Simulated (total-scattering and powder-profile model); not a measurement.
# Rb: G(r) from the crystal structure

Rb in the cubic space group Im3̄m, a = 5.605 Å. The reduced pair distribution function G(r) below was computed from this structure for neutrons, with data up to Q = 35 Å⁻¹.

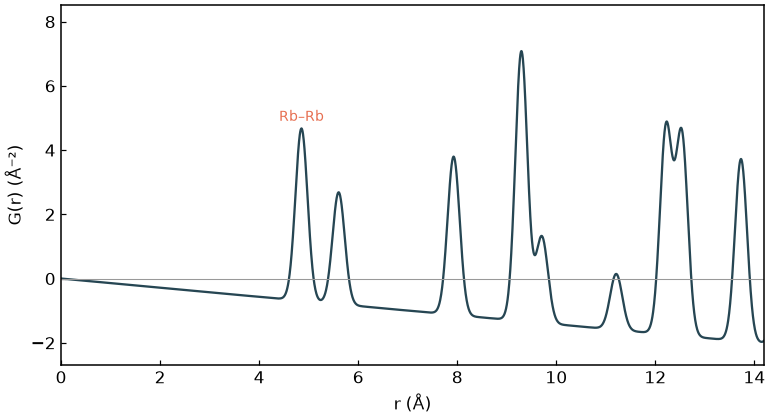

Rb–Rb pairs make the first peak, at 4.85 Å. In the structure Rb has eight Rb neighbours at 4.85 Å. Next come Rb–Rb pairs at 5.61 Å. Below the first distance there are no pairs, so G(r) falls along −4πρ₀r, here with ρ₀ = 0.011 atoms/Å³.

| pair | distance (Å) | neighbours per first atom |
| --- | --- | --- |
| Rb–Rb | 4.85 | 8 |
| Rb–Rb | 5.61 | 6 |
